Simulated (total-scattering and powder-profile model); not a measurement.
# Pair distribution function of CrAg₂O₄

CrAg₂O₄, orthorhombic, space group Pnma (No. 62), with a = 10.063 Å, b = 7.029 Å and c = 5.540 Å. Total scattering of X-rays by this structure would give the G(r) below, computed and cut at Q = 24 Å⁻¹.

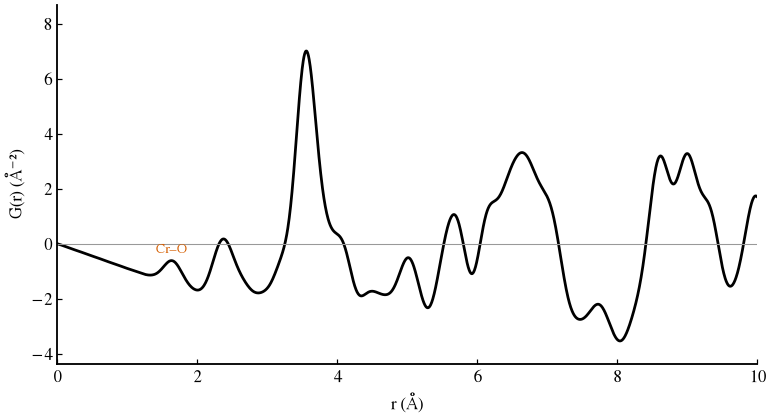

Cr–O pairs make the first peak, at 1.63 Å. In the structure Cr has four O neighbours at 1.63 to 1.69 Å. Next come Ag–O pairs at 2.34 to 2.62 Å and O–O pairs at 2.60 to 2.78 Å. Below the first distance there are no pairs, so G(r) falls along −4πρ₀r, here with ρ₀ = 0.071 atoms/Å³. With X-rays a pair counts by the product of its electrons: Ag–Ag weighs 35 times as much as O–O.

| pair | distance (Å) | neighbours per first atom |
| --- | --- | --- |
| Cr–O | 1.63 to 1.69 | 4 |
| Ag–O | 2.34 to 2.62 | 5 |
| O–O | 2.60 to 2.78 | 3 |
| Ag–O | 2.93 | 1 |
| O–O | 2.95 | 0.5 |
| Ag–O | 3.17 to 3.26 | 1 |
| Cr–Ag | 3.20 to 3.23 | 2 |
